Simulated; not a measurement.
# Reflectivity of TiC

TiC, cubic, space group Fm3̄m (No. 225); a = 4.319 Å. The response was computed with PBE, for independent particles, on a mesh of 18 × 18 × 18 k-points. The carriers enter as a Drude term with a damping of 0.10 eV, which is set by hand.

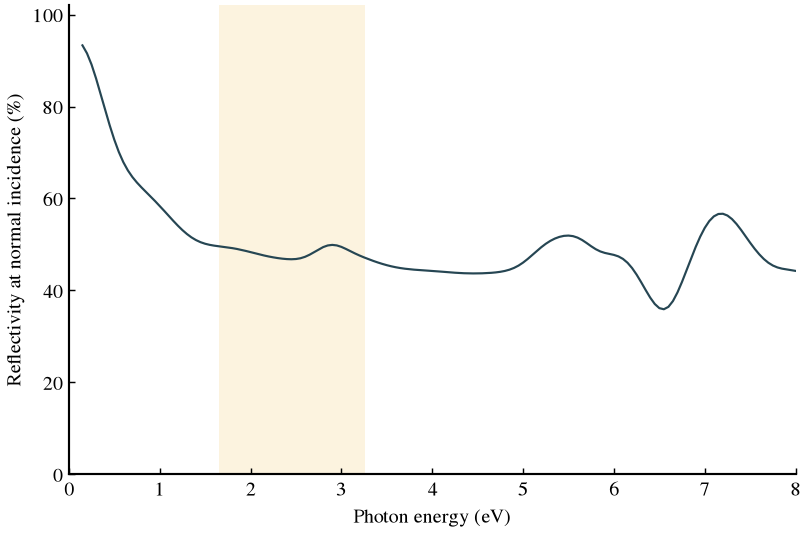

At 0.5 eV the metal reflects 73 % of the light. Within the visible range (shaded) the value runs between 47 and 50 %. Reflectivity falls under one half at 1.6 eV. The carriers alone would have a plasma energy of 3.6 eV; transitions between bands shape the curve as well.

Local fields are left out.

Measured cost: 5.2 s on 4 threads of Intel Xeon 6975P-C (Granite Rapids), shared host (SCF and optical response, PBE, TiC, 2 atoms, k-mesh 12×12×12, cutoff 420 eV, dense mesh 18×18×18).
